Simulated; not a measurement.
# C₂H₈AlNO₂: one molecule under many settings, part 2 of 2

Gaussian basis; the settings change from run to run.

## 8. HSE06/cc-pVTZ-DK

Options: coordinates scaled by 1.05.

File in.yaml:

```yaml
crystal:
  periodic: [false, false, false]
  atoms:
    - {symbol: C, position_ang: [-1.718118, -0.046878, 0.253092]}
    - {symbol: N, position_ang: [-0.282440, -0.169995, -0.204068]}
    - {symbol: C, position_ang: [-0.145325, -0.977364, -1.479937]}
    - {symbol: Al, position_ang: [1.173435, 0.570331, 0.672413]}
    - {symbol: O, position_ang: [1.053544, 1.530297, 2.165719]}
    - {symbol: O, position_ang: [2.777132, 0.289812, -0.042418]}
    - {symbol: H, position_ang: [-1.793584, 0.566438, 1.220659]}
    - {symbol: H, position_ang: [-2.377467, 0.474898, -0.538986]}
    - {symbol: H, position_ang: [-2.191792, -1.079665, 0.461314]}
    - {symbol: H, position_ang: [0.953839, -1.051286, -1.796762]}
    - {symbol: H, position_ang: [-0.548649, -2.051418, -1.347482]}
    - {symbol: H, position_ang: [-0.733399, -0.497724, -2.350545]}
    - {symbol: H, position_ang: [0.204786, 1.754563, 2.647850]}
    - {symbol: H, position_ang: [3.614387, 0.657332, 0.369390]}
basis:
  gaussian: {orbitals: cc-pVTZ-DK}
hamiltonian: {xc: {name: HSE06}}
output: {forces: true}
```

Launch:

```
dft run in.yaml --threads 4 --pin off --events-out ev --progress --plain --max-ram 11315MiB
```

The log of the run (excerpt; [...] marks lines left out):

```text
Functional definition: HSE06
  name "HSE06"
  cite "Heyd, Scuseria & Ernzerhof, J. Chem. Phys. 118, 8207 (2003) doi:10.1063/1.1564060"
  cite "Krukau, Vydrov, Izmaylov & Scuseria, J. Chem. Phys. 125, 224106 (2006) doi:10.1063/1.2404663"
  cite "Heyd & Scuseria, J. Chem. Phys. 120, 7274 (2004) doi:10.1063/1.1668634"
  cite "Ernzerhof & Perdew, J. Chem. Phys. 109, 3313 (1998) doi:10.1063/1.476928"
  cite "Perdew, Burke & Ernzerhof, Phys. Rev. Lett. 77, 3865 (1996) doi:10.1103/PhysRevLett.77.3865"
  parent pbe
[...]
  # The whole range is PBE's own exchange, as in plane waves. The composition of these papers is wPBEh.
[...]
1627 factors; their error is unknown
135 factors; integrals over basis functions are off by at most 4.6e-7 eV
[...]
Atom 4 at     1.053544     1.530297     2.165719 Å, force    -1.516874    -0.379262    -0.335944 eV/Å
Atom 5 at     2.777132     0.289812    -0.042418 Å, force     0.208657     0.964028     1.434907 eV/Å
Atom 6 at    -1.793584     0.566438     1.220659 Å, force     0.220109    -0.859581    -1.378229 eV/Å
Atom 7 at    -2.377467     0.474898    -0.538986 Å, force     0.992281    -0.720978     1.065043 eV/Å
Atom 8 at    -2.191792    -1.079665     0.461314 Å, force     0.737261     1.414330    -0.308834 eV/Å
Atom 9 at     0.953839    -1.051286    -1.796762 Å, force    -1.540295     0.170545     0.547778 eV/Å
Atom 10 at    -0.548649    -2.051418    -1.347482 Å, force     0.550761     1.522474    -0.110505 eV/Å
Atom 11 at    -0.733399    -0.497724    -2.350545 Å, force     0.804866    -0.613903     1.268654 eV/Å
Atom 12 at     0.204786     1.754563     2.647850 Å, force     1.787158    -0.617037    -1.236195 eV/Å
Atom 13 at     3.614387     0.657332     0.369390 Å, force    -1.985247    -0.734253    -0.767311 eV/Å
Dipole moment:    -0.256089     0.041711     0.105152 e Å
```

It took 3.9 s on 4 threads of Intel Xeon 6975P-C, shared host; peak memory 1 GiB.

Largest force 2.259 eV/Å, dipole 1.34 D.

## 9. PBE-QIDH/def2-SVPD

Set apart from the defaults: atoms shaken by 0.08 Å, a grid of angular degree 11, finite nuclei, high accuracy.

File in.yaml:

```yaml
crystal:
  periodic: [false, false, false]
  atoms:
    - {symbol: C, position_ang: [-1.640125, -0.115706, 0.096079]}
    - {symbol: N, position_ang: [-0.193024, -0.172210, -0.188673]}
    - {symbol: C, position_ang: [-0.188672, -0.977134, -1.228705]}
    - {symbol: Al, position_ang: [1.002917, 0.574074, 0.655444]}
    - {symbol: O, position_ang: [0.943479, 1.506134, 2.064469]}
    - {symbol: O, position_ang: [2.671918, 0.314886, -0.002959]}
    - {symbol: H, position_ang: [-1.770054, 0.598958, 1.179612]}
    - {symbol: H, position_ang: [-2.230638, 0.353981, -0.410593]}
    - {symbol: H, position_ang: [-2.061042, -0.928137, 0.473683]}
    - {symbol: H, position_ang: [0.868604, -1.149433, -1.726949]}
    - {symbol: H, position_ang: [-0.673600, -1.903500, -1.282572]}
    - {symbol: H, position_ang: [-0.795393, -0.395136, -2.334009]}
    - {symbol: H, position_ang: [0.156037, 1.726667, 2.517180]}
    - {symbol: H, position_ang: [3.278500, 0.630614, 0.412494]}
basis:
  gaussian: {orbitals: def2-SVPD, final_grid: {core_spheres: 5, valence_spheres: 4, degree: 11}, nuclear_model: gaussian}
hamiltonian: {xc: {name: PBE-QIDH}}
accuracy: high
output: {forces: true}
```

The command is unchanged.

The log of the run (excerpt; [...] marks lines left out):

```text
Functional definition: PBE-QIDH
  name "PBE-QIDH"
  cite "Brémond, Sancho-García, Pérez-Jiménez & Adamo, J. Chem. Phys. 141, 031101 (2014) doi:10.1063/1.4890314"
  cite "Perdew, Burke & Ernzerhof, Phys. Rev. Lett. 77, 3865 (1996) doi:10.1103/PhysRevLett.77.3865"
[...]
3925 factors; integrals over basis functions are off by at most 3.4e-9 eV
[...]
mean field -14350.50757436 eV, -527.3714262343 hartree, gradient 5.2e-8 eV, S^2 0.000000; 0 other end points of the search recorded, 0 dependent functions left out
10 core orbitals not correlated: weight in the atoms' cores, before any rotation towards them, 1.000 or more for the frozen orbitals, at most 0.000 for the correlated occupied ones
reference -14350.50757647 eV, -527.3714263119 hartree; 18, 18 occupied and 166, 166 virtual orbitals, 3925 factors
second order -28.91894892 eV of doubles, -0.00000000 eV of singles
[...]
Atom 4 at     0.943479     1.506134     2.064469 Å, force     0.662122    -0.070163    -0.309952 eV/Å
Atom 5 at     2.671918     0.314886    -0.002959 Å, force   -13.886667    -5.718166    -7.031352 eV/Å
Atom 6 at    -1.770054     0.598958     1.179612 Å, force     0.384142    -1.775410    -2.768924 eV/Å
Atom 7 at    -2.230638     0.353981    -0.410593 Å, force    -6.429121     5.675030    -7.636366 eV/Å
Atom 8 at    -2.061042    -0.928137     0.473683 Å, force    -1.523226    -4.734344     1.208813 eV/Å
Atom 9 at     0.868604    -1.149433    -1.726949 Å, force    -1.799552     0.282311     1.264607 eV/Å
Atom 10 at    -0.673600    -1.903500    -1.282572 Å, force    -1.037917    -1.765208     0.892757 eV/Å
Atom 11 at    -0.795393    -0.395136    -2.334009 Å, force     1.545290    -1.487311     2.924679 eV/Å
Atom 12 at     0.156037     1.726667     2.517180 Å, force    -0.903641     0.355996     0.678804 eV/Å
Atom 13 at     3.278500     0.630614     0.412494 Å, force    11.936283     6.050445     7.840332 eV/Å
Dipole moment:    -0.592870     0.003234     0.247305 e Å
```

Wall time 13 s (4 threads of Intel Xeon 6975P-C, shared host); peak memory 1.3 GiB.

Largest force 16.582 eV/Å, dipole 3.09 D.

## 10. r2SCAN/def2-mTZVPP

Options: coordinates scaled by 1.05, density fitting with cc-pVTZ-jkfit, D3(BJ) with three-body dispersion, the search for lower states set to full.

File in.yaml:

```yaml
crystal:
  periodic: [false, false, false]
  atoms:
    - {symbol: C, position_ang: [-1.718118, -0.046878, 0.253092]}
    - {symbol: N, position_ang: [-0.282440, -0.169995, -0.204068]}
    - {symbol: C, position_ang: [-0.145325, -0.977364, -1.479937]}
    - {symbol: Al, position_ang: [1.173435, 0.570331, 0.672413]}
    - {symbol: O, position_ang: [1.053544, 1.530297, 2.165719]}
    - {symbol: O, position_ang: [2.777132, 0.289812, -0.042418]}
    - {symbol: H, position_ang: [-1.793584, 0.566438, 1.220659]}
    - {symbol: H, position_ang: [-2.377467, 0.474898, -0.538986]}
    - {symbol: H, position_ang: [-2.191792, -1.079665, 0.461314]}
    - {symbol: H, position_ang: [0.953839, -1.051286, -1.796762]}
    - {symbol: H, position_ang: [-0.548649, -2.051418, -1.347482]}
    - {symbol: H, position_ang: [-0.733399, -0.497724, -2.350545]}
    - {symbol: H, position_ang: [0.204786, 1.754563, 2.647850]}
    - {symbol: H, position_ang: [3.614387, 0.657332, 0.369390]}
basis:
  gaussian: {orbitals: def2-mTZVPP, fitting: {mean_field: cc-pVTZ-jkfit}}
hamiltonian: {xc: {name: r2SCAN}, dispersion: d3bjatm}
scf: {lower_state_search: full}
output: {forces: true}
```

Same command.

The log of the run (excerpt; [...] marks lines left out):

```text
Functional definition: r2SCAN
  name "r2SCAN"
  cite "Furness, Kaplan, Ning, Perdew & Sun, J. Phys. Chem. Lett. 11, 8208 (2020) doi:10.1021/acs.jpclett.0c02405"
  cite "Furness, Kaplan, Ning, Perdew & Sun, J. Phys. Chem. Lett. 11, 9248 (2020) doi:10.1021/acs.jpclett.0c03077"
  parent r2scan
[...]
756 factors; integrals over basis functions are off by at most 2.1e-1 eV
[...]
mean field -14386.67927243 eV, -528.7007116203 hartree, gradient 3.0e-5 eV, S^2 0.000000; 0 other end points of the search recorded, 0 dependent functions left out
[...]
reference -14386.67928461 eV, -528.7007120680 hartree; 28, 28 occupied and 144, 144 virtual orbitals, 756 factors
Total energy: -14386.75681310 eV, -528.7035611874 hartree
Atom 0 at    -1.718118    -0.046878     0.253092 Å, force    -0.032398    -0.041443    -0.057271 eV/Å
[...]
Atom 4 at     1.053544     1.530297     2.165719 Å, force    -1.343638    -0.403168    -0.400401 eV/Å
Atom 5 at     2.777132     0.289812    -0.042418 Å, force     0.063350     0.872047     1.320524 eV/Å
Atom 6 at    -1.793584     0.566438     1.220659 Å, force     0.237437    -0.826783    -1.330404 eV/Å
Atom 7 at    -2.377467     0.474898    -0.538986 Å, force     0.970118    -0.687667     1.014190 eV/Å
Atom 8 at    -2.191792    -1.079665     0.461314 Å, force     0.726550     1.351527    -0.297802 eV/Å
Atom 9 at     0.953839    -1.051286    -1.796762 Å, force    -1.482754     0.176362     0.546107 eV/Å
Atom 10 at    -0.548649    -2.051418    -1.347482 Å, force     0.530602     1.467762    -0.087488 eV/Å
Atom 11 at    -0.733399    -0.497724    -2.350545 Å, force     0.773520    -0.574694     1.231069 eV/Å
Atom 12 at     0.204786     1.754563     2.647850 Å, force     1.596670    -0.557637    -1.114105 eV/Å
Atom 13 at     3.614387     0.657332     0.369390 Å, force    -1.781338    -0.653258    -0.680168 eV/Å
Dipole moment:    -0.278652     0.027076     0.086861 e Å
```

It took 1.7 s on 4 threads of Intel Xeon 6975P-C, shared host; peak memory 0.29 GiB.

Largest force 2.025 eV/Å, dipole 1.41 D.

## 11. All runs side by side

```tsv
level	charge	multiplicity	geometry	functions	energy (eV)	time
B3LYP5/def2-mTZVPP	0	1	relaxed	172	-14387.399	6.5 s
r2SCANh/aug-pcseg-2	0	1	shaken, point charge	464	-14385.044	10 s
MP2/6-31G*	1	2	shaken	110	-14325.299	3.2 s
PBE0/cc-pVTZ	0	1	shaken, point charge	296	-14380.339	2.1 s
wB97X-V/def2-SVPD	0	1	scaled	194	-14377.572	5.5 s
PBEsol/def2-SVP	0	1	relaxed	128	-14326.044	0.95 s
HSE06/cc-pVTZ-DK	0	1	scaled	296	-14395.567	3.9 s
PBE-QIDH/def2-SVPD	0	1	shaken	194	-14360.147	13 s
r2SCAN/def2-mTZVPP	0	1	scaled	172	-14386.757	1.7 s
```

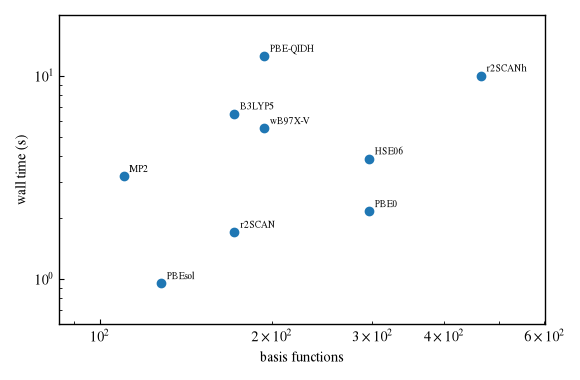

Wall time against the number of basis functions (shared host).

## 12. Summary of results

What follows sums up all 2 parts.

| quantity | value |
| --- | --- |
| runs | 9 |
| quickest | PBEsol/def2-SVP, 0.95 s |
| slowest | PBE-QIDH/def2-SVPD, 13 s |
| spread of total energies, same state and geometry | 61.4 eV |
| dipole, same state and geometry | 1.31 to 1.39 D |

Run time spans a factor of 13, from PBEsol/def2-SVP to PBE-QIDH/def2-SVPD. The jobs differ in tasks and options as well as level. The totals spread over 61 eV; they can't be compared across methods or bases. At the PBE0-D4/def2-TZVP geometry and in the same state, runs without warnings or point charges leave forces up to 0.82 eV/Å (PBEsol/def2-SVP), against 16.6 eV/Å where the atoms were moved.
